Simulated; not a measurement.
# Relaxation around a Pt interstitial in Rb₂PtF₆

A Pt interstitial in Rb₂PtF₆, a crystal with space group P3̄m1: charge state +1, in a supercell of 55 atoms whose total spin moment was set to 1 μB. The atoms were relaxed with PBEsol.

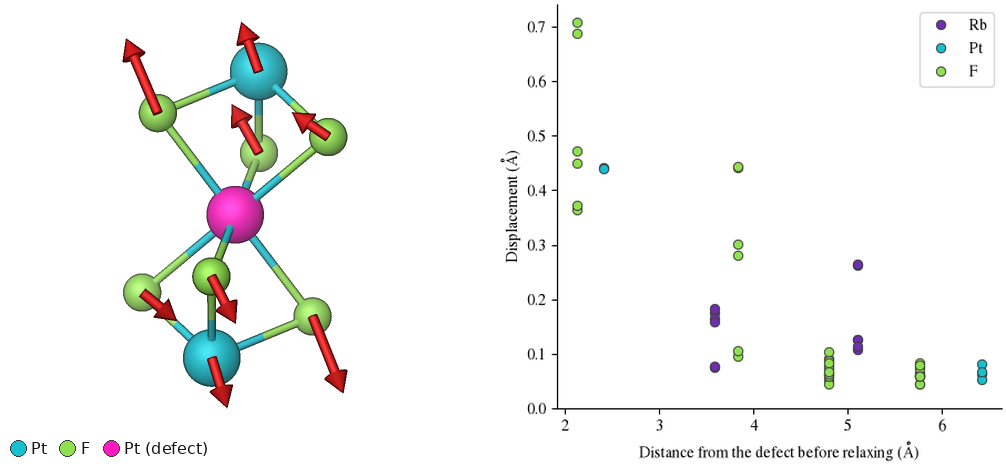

Left: the surroundings of the defect before relaxing, with arrows 2 times as long as the displacements. Right: how far each other atom moves.

The nearest neighbours of the Pt atom are six F. Some of them move toward it and others away: F from 2.12 Å to 2.06–2.75 Å. Two Pt from farther out come as near as that, 2.80–2.81 Å away. The largest displacement of another atom is 0.71 Å; beyond 4.8 Å, half the shortest distance between a defect and its periodic image, no atom moves by more than 0.27 Å.

The run (relaxation of atoms, PBEsol, spin-polarised, Rb12Pt7F36, 55 atoms, charge +1, k-mesh 1×1×1, cutoff 420 eV) took 8.5 min on 4 threads of Arm Neoverse V2, shared host.
